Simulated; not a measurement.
# How far exchange reaches in BaFeO₃

BaFeO₃, cubic, space group Pm3̄m (No. 221), a = 3.952 Å. The couplings belong to the ferromagnetic state, computed with PBE+U (a plane-wave cutoff of 420 eV and 6 × 6 × 6 k-points), with U = 4.5 eV on Fe d; the moments are 3.54 μB on Fe, counted near the atoms alone. They come from small turns of the moments, whose directions were held while everything else could respond. Energies follow E = −Σ J(ij) e(i)·e(j) over all i ≠ j (each pair enters twice) with unit vectors e; J > 0 favours parallel moments.

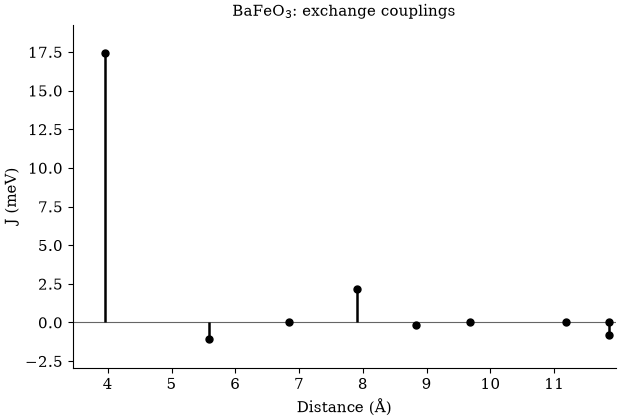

The couplings that matter (means where pairs at one distance differ), and how the neighbours point in this state:

| distance (Å) | parallel neighbours | antiparallel neighbours | J (meV) |
| --- | --- | --- | --- |
| 3.95 | 6 | 0 | 17.4 |
| 5.59 | 12 | 0 | −1.07 |
| 7.90 | 6 | 0 | 2.19 |
| 11.85 | 30 | 0 | −0.17 |

**Which pairs couple most strongly, and how do they want to align?** Pairs Fe–Fe at 3.95 Å (6 neighbours) have the strongest coupling: 17.4 meV, which favours parallel moments.

**Add up the couplings of one atom, with a plus sign for parallel and a minus sign for antiparallel neighbours. Which ordering temperature does mean-field theory give?** The sum is 99.6 meV. Mean-field theory for classical spins gives T = 2 × 99.6 meV / (3 k_B) = 771 K. Couplings too weak for the table change this by about two percent, and fluctuations bring the real transition of such a model lower.

As a check, the couplings were set against total energies of other collinear orders: the costliest of the three lies 213.1 meV a magnetic atom above this state in self-consistent runs, and 192.9 meV by the couplings. The real crystal takes a spiral order below about 111 K (arXiv:1409.5538); these couplings favour a collinear order instead. The cell is a computed one from the Materials Project, not a measured one.

What the underlying runs cost (PBE+U, spin-polarised, BaFeO3, cutoff 420 eV), all on 4 threads of Arm Neoverse V2, shared host:

| run | atoms | k-mesh | wall time |
| --- | --- | --- | --- |
| SCF | 10 | 3×6×6 | 2.2 s |
| SCF | 10 | 6×3×6 | 5.3 s |
| SCF | 10 | 6×6×3 | 3.7 s |
| SCF, exchange couplings and bands, from a saved state | 5 | 6×6×6 | 52 s |

Each time is that of one step. Some steps read the files of earlier runs, which need not all be listed here.
